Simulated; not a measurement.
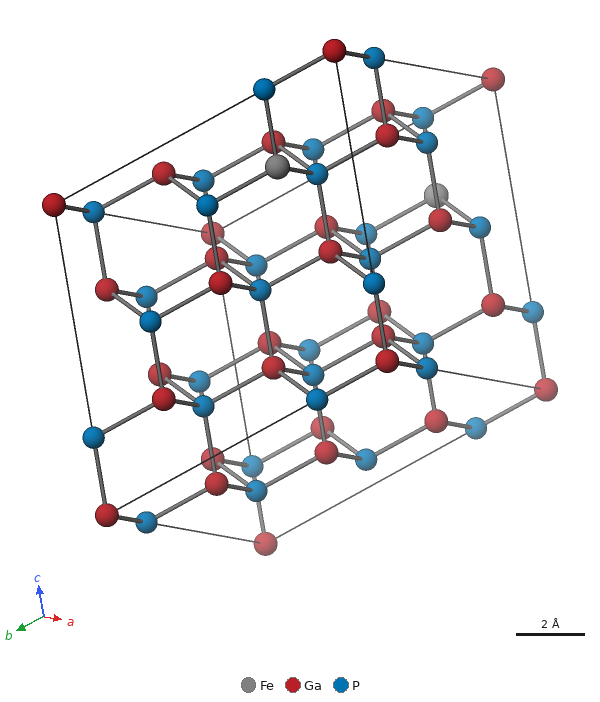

**Figure 1.** The input geometry (ball-and-stick view of the cell of the calculation, seen at an oblique angle).

## Ga₁₅FeP₁₆: geometry relaxation (part 1 of 3)

The run: geometry relaxation of Ga₁₅FeP₁₆ (defect cell, 32 atoms in the cell). Method and program: DFT PBE, scalar-relativistic, plane waves, PAW, spin-polarised.

The structure derives from a Materials Project entry. It belongs to a series of runs on one base structure; here: Fe on a Ga site (a), charge +0, atoms relaxed at the host's cell. Figures and captions count atoms from 1; the log counts them from 0 in places.

Input file
```yaml
crystal:
  lattice:
    - [-5.5051169764, 5.5051169764, -5.5051169764]
    - [5.5051169764, -5.5051169764, -5.5051169764]
    - [-5.5051169764, -5.5051169764, 5.5051169764]
  atoms:
    - { symbol: Fe, position: [0.0, 0.25, 0.75], spin: 4.0 }
    - { symbol: Ga, position: [0.75, 0.25, 1.0] }
    - { symbol: Ga, position: [0.5, 0.25, 0.25] }
    - { symbol: Ga, position: [0.25, 0.0, 0.75] }
    - { symbol: Ga, position: [0.25, 0.25, 0.5] }
    - { symbol: Ga, position: [1.0, 1.0, 1.0] }
    - { symbol: Ga, position: [0.75, 0.0, 0.25] }
    - { symbol: Ga, position: [0.5, 0.75, 0.75] }
    - { symbol: Ga, position: [0.5, 0.0, 0.5] }
    - { symbol: Ga, position: [0.25, 0.75, 1.0] }
    - { symbol: Ga, position: [0.0, 0.75, 0.25] }
    - { symbol: Ga, position: [0.75, 0.5, 0.75] }
    - { symbol: Ga, position: [0.75, 0.75, 0.5] }
    - { symbol: Ga, position: [0.5, 0.5, 1.0] }
    - { symbol: Ga, position: [0.25, 0.5, 0.25] }
    - { symbol: Ga, position: [0.0, 0.5, 0.5] }
    - { symbol: P, position: [0.0, 0.5, 0.75] }
    - { symbol: P, position: [0.75, 0.5, 0.0] }
    - { symbol: P, position: [0.5, 0.5, 0.25] }
    - { symbol: P, position: [0.25, 0.25, 0.75] }
    - { symbol: P, position: [0.25, 0.5, 0.5] }
    - { symbol: P, position: [0.0, 0.25, 0.0] }
    - { symbol: P, position: [0.75, 0.25, 0.25] }
    - { symbol: P, position: [0.5, 0.0, 0.75] }
    - { symbol: P, position: [0.5, 0.25, 0.5] }
    - { symbol: P, position: [0.25, 0.0, 0.0] }
    - { symbol: P, position: [0.0, 0.0, 0.25] }
    - { symbol: P, position: [0.75, 0.75, 0.75] }
    - { symbol: P, position: [0.75, 0.0, 0.5] }
    - { symbol: P, position: [0.5, 0.75, 0.0] }
    - { symbol: P, position: [0.25, 0.75, 0.25] }
    - { symbol: P, position: [0.0, 0.75, 0.5] }
  host:
    lattice:
      - [0.0, 2.7525584882, 2.7525584882]
      - [2.7525584882, 0.0, 2.7525584882]
      - [2.7525584882, 2.7525584882, 0.0]
    atoms:
      - { symbol: Ga, position: [0.0, 0.0, 0.0] }
      - { symbol: P, position: [0.25, 0.25, 0.25] }
basis:
  ecutwfc: 420
  xc_grid: 2
kpoints:
  mp_grid: { grid: [2, 2, 2], shift: [0.5, 0.5, 0.5] }
hamiltonian:
  xc: pbe
scf:
  occupations: { method: gaussian, width: 0.01 }
output:
  forces: true
  stress: false
  eigenvalues: true
  populations: true
  charged_corrections:
    defect_position: [0.0, 0.25, 0.75]
    epsilon: [[12.8535, 0.0, 0.0], [0.0, 12.8535, 0.0], [0.0, 0.0, 12.8535]]
  write_density: true
  write_potential: true
  elf: true
  volumetric_format: npy
magnetization:
  spin_polarized: true
relax:
  adjacent_minimum: "off"
  f_tol: 0.025
  max_steps: 45
```

Launched with:
```bash
dft run input.yaml --threads 4 --pin off --max-ram 10240MiB --backend cpu --events-out ev --progress --plain --runs-dir out
```

Log
```
Engine: dft, x86_64-unknown-linux-gnu
Pseudopotentials: kind: paw
Pseudopotential: Fe, paw, valence charge 16, recommended cutoff 420 eV (normal), Fe.paw
Pseudopotential: Ga, paw, valence charge 13, recommended cutoff 420 eV (normal), Ga.paw
Pseudopotential: P, paw, valence charge 5, recommended cutoff 420 eV (normal), P.paw
Functional definition: PBE
  parameter kappa = 0.804
  parameter beta = 0.06672455060314922
  exchange = pbe_x(kappa = kappa, mu = beta*pi^2/3)
  correlation = pbe_c(beta = beta)
Crystal: 32 atoms, lattice volume = 667.359 Å³
Basis set: ecut = 420 eV, 13067 PW (Γ), exchange–correlation on 128×128×128 points (8 copies of the dense FFT grid, shifted against one another)
Bands: 180, of which v1, the nominal top of the filled ones, is band 146 counted from 1 (145 counted from 0)
Symmetry: 24 space group operations
Space group: I-43m (ITA 217), of the structure as read, at distance tolerance 8.7e-5 Å
Magnetic group: BNS 217.78 (UNI 1580), of the structure as read, at distance tolerance 8.7e-5 Å
k-points: 2 of 8 (time reversal used)
Non-local potential: Fe, projectors of the file, l = 0: 3, l = 1: 2, l = 2: 3, l = 3: 1
Non-local potential: Ga, projectors of the file, l = 0: 2, l = 1: 2, l = 2: 3, l = 3: 1
Non-local potential: P, projectors of the file, l = 0: 2, l = 1: 2, l = 2: 2
PAW form: soft (Blöchl's): semilocal exchange-correlation on the pseudo side does not see the compensation charge
PAW one-centre angular grid: Fe, 590 points (default); XC on 64 Gauss nodes
PAW one-centre angular grid: Ga, 590 points (default); XC on 64 Gauss nodes
PAW one-centre angular grid: P, 110 points (default); XC on 64 Gauss nodes
Initial density: superposition of atomic densities (chi_scale 0.1, normalization cell)
Starting moments: Σ|m| = 4 μB on 1 of 32 sites
Initial wavefunctions: pseudopotential atomic-orbital guess
Functional: x = pbe(κ = 0.804, μ = 0.2195149727645171), c = pbe(β = 0.06672455060314922)
SCF iter   1: F=—  HF=-73332.336756 eV  |F-HF|=—  |Δ(HF+E_count)|=         —  Δρ=2.33e-2 (↑2.25e-2 ↓2.33e-2)  dr2=1.60e1  dr2_m=6.61e-2  M=5.000 μB ∫|m|=5.002 μB  β_m=0.30  ethr=3.10e-3  ⟨swp⟩=7.5  Hψ=2833  notcnv=0  defer=10
Mixer restart at iter 1: flushing history
preconditioner: auto → Resta (q_TF=auto, 2.376 Å⁻¹)  ε∞=4.5  [insulator: Δε(μ)=0.597 eV  Ē_g=12.947 eV  σ=0.010 eV  W_gap=1.00  n_scr=140 (ndim 8)  ℏωp=24.2 eV  f_vac=0.000  D(μ)=0.00/eV (n_scr^D=0)  ε∞_Penn≈4.5]
spin=Collinear: Resta preconditioning applied to the charge; magnetization (m = ρ↑ − ρ↓) channel mixes plain (no charge-response kernel on spin).
SCF iter   2: F=—  HF=-73329.634110 eV  |F-HF|=—  |Δ(HF+E_count)|=    2.70e0  Δρ=1.62e-2 (↑1.62e-2 ↓1.59e-2)  dr2=6.88e0  dr2_m=3.14e-2  M=5.000 μB ∫|m|=5.002 μB  β_m=0.54  ethr=3.10e-3  ⟨swp⟩=2.2  Hψ=952  notcnv=0  defer=118
SCF iter   3: F=—  HF=-73328.598546 eV  |F-HF|=—  |Δ(HF+E_count)|=    1.04e0  Δρ=8.32e-3 (↑8.32e-3 ↓5.54e-3)  dr2=9.49e-1  dr2_m=3.02e-2  M=5.000 μB ∫|m|=5.010 μB  β_m=0.52  ethr=2.36e-3  ⟨swp⟩=3.0  Hψ=1363  notcnv=0  defer=118
SCF iter   4: F=—  HF=-73328.445387 eV  |F-HF|=—  |Δ(HF+E_count)|=   1.53e-1  Δρ=4.51e-3 (↑1.88e-3 ↓4.51e-3)  dr2=2.62e-1  dr2_m=2.49e-2  M=5.000 μB ∫|m|=5.009 μB  β_m=0.63  ethr=3.26e-4  ⟨swp⟩=3.5  Hψ=1459  notcnv=0  defer=116
SCF iter   5: F=—  HF=-73328.510326 eV  |F-HF|=—  |Δ(HF+E_count)|=         —  Δρ=1.94e-3 (↑1.94e-3 ↓1.13e-3)  dr2=3.68e-2  dr2_m=5.50e-3  M=5.000 μB ∫|m|=5.012 μB  β_m=0.63  ethr=9.00e-5  ⟨swp⟩=3.2  Hψ=1341  notcnv=0  defer=116
Mixer restart at iter 5: flushing history
SCF iter   6: F=—  HF=-73328.508180 eV  |F-HF|=—  |Δ(HF+E_count)|=   2.15e-3  Δρ=1.38e-3 (↑5.83e-4 ↓1.38e-3)  dr2=2.47e-2  dr2_m=1.79e-3  M=5.000 μB ∫|m|=5.012 μB  β_m=0.56  ethr=1.26e-5  ⟨swp⟩=3.5  Hψ=1458  notcnv=0  defer=116
SCF iter   7: F=—  HF=-73328.506166 eV  |F-HF|=—  |Δ(HF+E_count)|=   2.01e-3  Δρ=7.13e-4 (↑7.13e-4 ↓3.39e-4)  dr2=6.30e-3  dr2_m=4.07e-4  M=5.000 μB ∫|m|=5.013 μB  β_m=0.63  ethr=8.48e-6  ⟨swp⟩=3.0  Hψ=1339  notcnv=0  defer=116
SCF iter   8: F=—  HF=-73328.509626 eV  |F-HF|=—  |Δ(HF+E_count)|=   3.46e-3  Δρ=4.66e-4 (↑2.57e-4 ↓4.66e-4)  dr2=3.79e-3  dr2_m=1.25e-4  M=5.000 μB ∫|m|=5.013 μB  β_m=0.54  ethr=2.16e-6  ⟨swp⟩=2.8  Hψ=1335  notcnv=0  defer=116
SCF iter   9: F=—  HF=-73328.510261 eV  |F-HF|=—  |Δ(HF+E_count)|=   6.34e-4  Δρ=1.07e-4 (↑6.97e-5 ↓1.07e-4)  dr2=2.82e-4  dr2_m=8.74e-6  M=5.000 μB ∫|m|=5.013 μB  β_m=0.77  ethr=1.30e-6  ⟨swp⟩=2.0  Hψ=1350  notcnv=0  defer=116
SCF iter  10: F=—  HF=-73328.510615 eV  |F-HF|=—  |Δ(HF+E_count)|=   3.54e-4  Δρ=6.55e-5 (↑4.93e-5 ↓6.55e-5)  dr2=9.15e-5  dr2_m=7.46e-7  M=5.000 μB ∫|m|=5.013 μB  β_m=0.77  ethr=9.69e-8  ⟨swp⟩=2.8  Hψ=1425  notcnv=0  defer=116
SCF iter  11: F=—  HF=-73328.510639 eV  |F-HF|=—  |Δ(HF+E_count)|=   2.39e-5  Δρ=2.63e-5 (↑1.98e-5 ↓2.63e-5)  dr2=1.41e-5  dr2_m=1.19e-7  M=5.000 μB ∫|m|=5.013 μB  β_m=0.81  ethr=3.14e-8  ⟨swp⟩=2.0  Hψ=885  notcnv=0  defer=116
SCF iter  12: F=-73328.510640 eV  HF=-73328.510640 eV  |F-HF|=2.64e-7  |Δ(HF+E_count)|=   1.28e-6  Δρ=6.31e-6 (↑1.24e-6 ↓6.31e-6)  dr2=4.28e-7  dr2_m=7.27e-8  M=5.000 μB ∫|m|=5.013 μB  ethr=4.86e-9  ⟨swp⟩=19.2  Hψ=6616  notcnv=0
SCF 1 converged in 12 iterations: F = -73328.510640 eV  dr2 = 4.28e-7
  greatest PAW one-centre occupation: 1.002 electrons in one spin orbital (limit 2), on the Fe atom at site 0 (counted from 0), in its partial waves of l = 1
relax step   1: F+E_penalty+E_count = -73328.51063961 eV  Δ(F+E_penalty+E_count) = +0.000e0 eV  max|allowed force component| = 2.509e-1 eV/Å  Δτ_max = 0.0000 Å  (12 SCF iters, dr2 threshold 1.56e-5 eV, accepted)
Initial density: handed on by an earlier stage of this run
Starting moments: Σ|m| = 4 μB on 1 of 32 sites; this step starts from the density that it was given
Initial wavefunctions: those handed on with the density
iter 1 solved again at ethr=2.72e-6 eV; its pass at ethr=3.10e-3 eV (dr2=7.92e-3 eV) is discarded
SCF iter   1: F=—  HF=-73328.549132 eV  |F-HF|=—  |Δ(HF+E_count)|=         —  Δρ=8.77e-4 (↑8.77e-4 ↓5.76e-4)  dr2=8.75e-3  dr2_m=1.15e-3  M=5.000 μB ∫|m|=5.013 μB  β_m=0.65  ethr=2.72e-6  ⟨swp⟩=3.0  Hψ=2081  notcnv=0  defer=118
preconditioner: auto → Resta (q_TF=auto, 2.376 Å⁻¹)  ε∞=4.2  [insulator: Δε(μ)=0.352 eV  Ē_g=13.425 eV  σ=0.010 eV  W_gap=1.00  n_scr=140 (ndim 8)  ℏωp=24.2 eV  f_vac=0.010  D(μ)=0.00/eV (n_scr^D=0)  ε∞_Penn≈4.2]
spin=Collinear: Resta preconditioning applied to the charge; magnetization (m = ρ↑ − ρ↓) channel mixes plain (no charge-response kernel on spin).
SCF iter   2: F=—  HF=-73328.547689 eV  |F-HF|=—  |Δ(HF+E_count)|=   1.44e-3  Δρ=4.13e-4 (↑2.45e-4 ↓4.13e-4)  dr2=2.65e-3  dr2_m=1.23e-4  M=5.000 μB ∫|m|=5.013 μB  β_m=0.53  ethr=2.72e-6  ⟨swp⟩=2.5  Hψ=1332  notcnv=0  defer=118
SCF iter   3: F=—  HF=-73328.549002 eV  |F-HF|=—  |Δ(HF+E_count)|=   1.31e-3  Δρ=2.81e-4 (↑2.81e-4 ↓2.22e-4)  dr2=5.83e-4  dr2_m=2.76e-4  M=5.000 μB ∫|m|=5.013 μB  β_m=0.63  ethr=9.12e-7  ⟨swp⟩=2.5  Hψ=1328  notcnv=0  defer=118
SCF iter   4: F=—  HF=-73328.549457 eV  |F-HF|=—  |Δ(HF+E_count)|=   4.55e-4  Δρ=1.46e-4 (↑6.63e-5 ↓1.46e-4)  dr2=1.54e-4  dr2_m=5.87e-5  M=5.000 μB ∫|m|=5.013 μB  β_m=0.82  ethr=2.01e-7  ⟨swp⟩=3.0  Hψ=1160  notcnv=0  defer=118
SCF iter   5: F=—  HF=-73328.549516 eV  |F-HF|=—  |Δ(HF+E_count)|=   5.90e-5  Δρ=5.77e-5 (↑5.77e-5 ↓3.98e-5)  dr2=4.77e-5  dr2_m=1.00e-6  M=5.000 μB ∫|m|=5.013 μB  β_m=0.87  ethr=5.30e-8  ⟨swp⟩=3.0  Hψ=1439  notcnv=0  defer=118
SCF iter   6: F=—  HF=-73328.549534 eV  |F-HF|=—  |Δ(HF+E_count)|=   1.80e-5  Δρ=1.82e-5 (↑1.82e-5 ↓1.14e-5)  dr2=4.08e-6  dr2_m=1.03e-7  M=5.000 μB ∫|m|=5.013 μB  β_m=0.93  ethr=1.64e-8  ⟨swp⟩=2.8  Hψ=1320  notcnv=0  defer=118
SCF iter   7: F=—  HF=-73328.549535 eV  |F-HF|=—  |Δ(HF+E_count)|=   2.61e-7  Δρ=1.57e-6 (↑1.57e-6 ↓1.25e-6)  dr2=3.42e-8  dr2_m=1.27e-9  M=5.000 μB ∫|m|=5.013 μB  β_m=0.87  ethr=1.40e-9  ⟨swp⟩=3.0  Hψ=1384  notcnv=0  defer=118
SCF iter   8: F=-73328.549534 eV  HF=-73328.549535 eV  |F-HF|=1.28e-7  |Δ(HF+E_count)|=   1.98e-9  Δρ=3.13e-6 (↑7.80e-7 ↓3.13e-6)  dr2=1.33e-7  dr2_m=1.03e-8  M=5.000 μB ∫|m|=5.013 μB  ethr=1.17e-11  ⟨swp⟩=15.2  Hψ=5584  notcnv=0
SCF 2 converged in 8 iterations: F = -73328.549534 eV  dr2 = 1.33e-7
relax step   2: F+E_penalty+E_count = -73328.54953440 eV  Δ(F+E_penalty+E_count) = -3.889e-2 eV  max|allowed force component| = 9.488e-2 eV/Å  Δτ_max = 0.0323 Å  (8 SCF iters, dr2 threshold 3.94e-6 eV, accepted)
SCF iter   1: F=—  HF=-73328.554972 eV  |F-HF|=—  |Δ(HF+E_count)|=         —  Δρ=5.31e-4 (↑5.31e-4 ↓3.37e-4)  dr2=3.04e-3  dr2_m=4.46e-4  M=5.000 μB ∫|m|=5.014 μB  β_m=0.65  ethr=1.00e-5  ⟨swp⟩=4.0  Hψ=1294  notcnv=0  defer=118
preconditioner: auto → Resta (q_TF=auto, 2.376 Å⁻¹)  ε∞=4.2  [insulator: Δε(μ)=0.314 eV  Ē_g=13.423 eV  σ=0.010 eV  W_gap=1.00  n_scr=140 (ndim 8)  ℏωp=24.2 eV  f_vac=0.010  D(μ)=0.00/eV (n_scr^D=0)  ε∞_Penn≈4.2]
spin=Collinear: Resta preconditioning applied to the charge; magnetization (m = ρ↑ − ρ↓) channel mixes plain (no charge-response kernel on spin).
SCF iter   2: F=—  HF=-73328.554620 eV  |F-HF|=—  |Δ(HF+E_count)|=   3.52e-4  Δρ=2.55e-4 (↑1.41e-4 ↓2.55e-4)  dr2=1.01e-3  dr2_m=5.25e-5  M=5.000 μB ∫|m|=5.014 μB  β_m=0.54  ethr=1.04e-6  ⟨swp⟩=2.5  Hψ=1445  notcnv=0  defer=118
SCF iter   3: F=—  HF=-73328.555164 eV  |F-HF|=—  |Δ(HF+E_count)|=   5.44e-4  Δρ=1.79e-4 (↑1.79e-4 ↓1.42e-4)  dr2=2.33e-4  dr2_m=1.19e-4  M=5.000 μB ∫|m|=5.014 μB  β_m=0.66  ethr=3.46e-7  ⟨swp⟩=2.0  Hψ=1321  notcnv=0  defer=118
SCF iter   4: F=—  HF=-73328.555364 eV  |F-HF|=—  |Δ(HF+E_count)|=   2.00e-4  Δρ=9.14e-5 (↑4.26e-5 ↓9.14e-5)  dr2=5.86e-5  dr2_m=2.29e-5  M=5.000 μB ∫|m|=5.014 μB  β_m=0.83  ethr=7.99e-8  ⟨swp⟩=3.0  Hψ=1199  notcnv=0  defer=118
SCF iter   5: F=—  HF=-73328.555382 eV  |F-HF|=—  |Δ(HF+E_count)|=   1.78e-5  Δρ=3.76e-5 (↑3.76e-5 ↓2.62e-5)  dr2=2.20e-5  dr2_m=3.62e-7  M=5.000 μB ∫|m|=5.014 μB  β_m=0.88  ethr=2.02e-8  ⟨swp⟩=3.0  Hψ=1439  notcnv=0  defer=118
SCF iter   6: F=—  HF=-73328.555389 eV  |F-HF|=—  |Δ(HF+E_count)|=   7.34e-6  Δρ=1.24e-5 (↑1.24e-5 ↓7.69e-6)  dr2=1.88e-6  dr2_m=4.58e-8  M=5.000 μB ∫|m|=5.014 μB  β_m=0.91  ethr=7.55e-9  ⟨swp⟩=2.5  Hψ=1313  notcnv=0  defer=118
SCF iter   7: F=—  HF=-73328.555390 eV  |F-HF|=—  |Δ(HF+E_count)|=   6.59e-8  Δρ=1.53e-6 (↑1.53e-6 ↓1.29e-6)  dr2=3.27e-8  dr2_m=8.27e-10  M=5.000 μB ∫|m|=5.014 μB  β_m=0.74  ethr=6.47e-10  ⟨swp⟩=3.0  Hψ=1383  notcnv=0  defer=118
SCF iter   8: F=-73328.555389 eV  HF=-73328.555390 eV  |F-HF|=7.55e-8  |Δ(HF+E_count)|=   2.60e-8  Δρ=2.58e-6 (↑4.89e-7 ↓2.58e-6)  dr2=8.84e-8  dr2_m=7.67e-9  M=5.000 μB ∫|m|=5.014 μB  ethr=1.12e-11  ⟨swp⟩=14.5  Hψ=5432  notcnv=0
SCF 3 converged in 8 iterations: F = -73328.555389 eV  dr2 = 8.84e-8
relax step   3: F+E_penalty+E_count = -73328.55538945 eV  Δ(F+E_penalty+E_count) = -5.855e-3 eV  max|allowed force component| = 7.205e-3 eV/Å  Δτ_max = 0.0187 Å  (8 SCF iters, accepted)
```

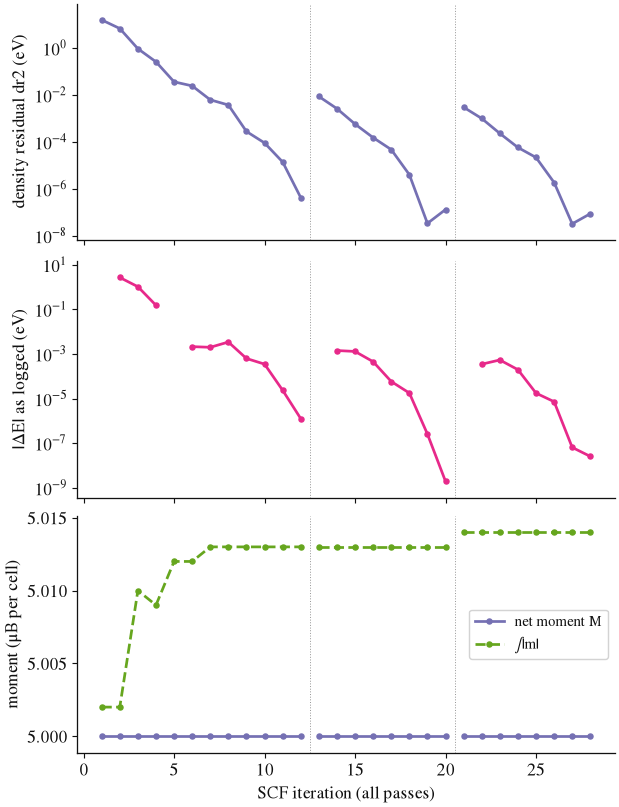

**Figure 2.** Convergence of the self-consistent field: density residual dr2, size of the energy change and magnetic moment against the SCF iteration. The dotted lines part the SCF passes of the relaxation: geometry steps, rejected trials and re-solves on a re-selected basis. The passes take 12, 8 and 8 iterations. The net moment stays at 5.0 μB per cell.

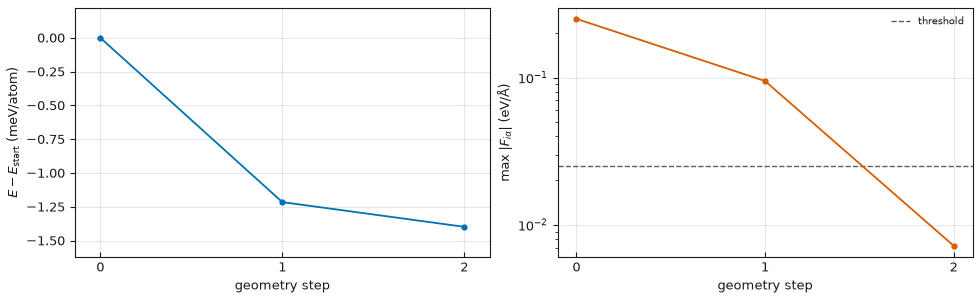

**Figure 3.** Progress of the relaxation, step by step (the first geometry is step 0 here and step 1 in the log).

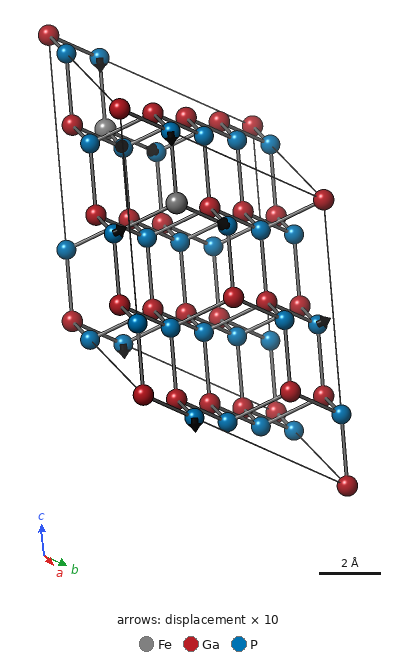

**Figure 4.** The starting structure with the displacements as black arrows, magnified 10 times (ball-and-stick view of the cell of the calculation, seen slightly off an axis). Over 2 geometry steps the energy falls by 1.4 meV per atom. Largest force component: 0.25 eV/Å at the start, 0.0072 eV/Å at the end. The largest moves, 0.051 Å, are those of P17, P20, P22 and P29. By element the largest moves are P 0.051 Å, Ga 0.010 Å. Fe stays in place. The lattice vectors keep their values. Among the contacts that change: Fe1–P17 2.384 → 2.333 Å, Ga10–P17 2.384 → 2.391 Å. (Atoms are counted from 1 in the order of the input.)

Timing: the PBE relaxation behind this (32 atoms in its input) took 2.3 min on 4 threads of Intel Xeon Platinum 8259CL (Skylake/Cascade Lake), with a peak memory of 2.5 GiB. The machine was shared, and the program was a development build.
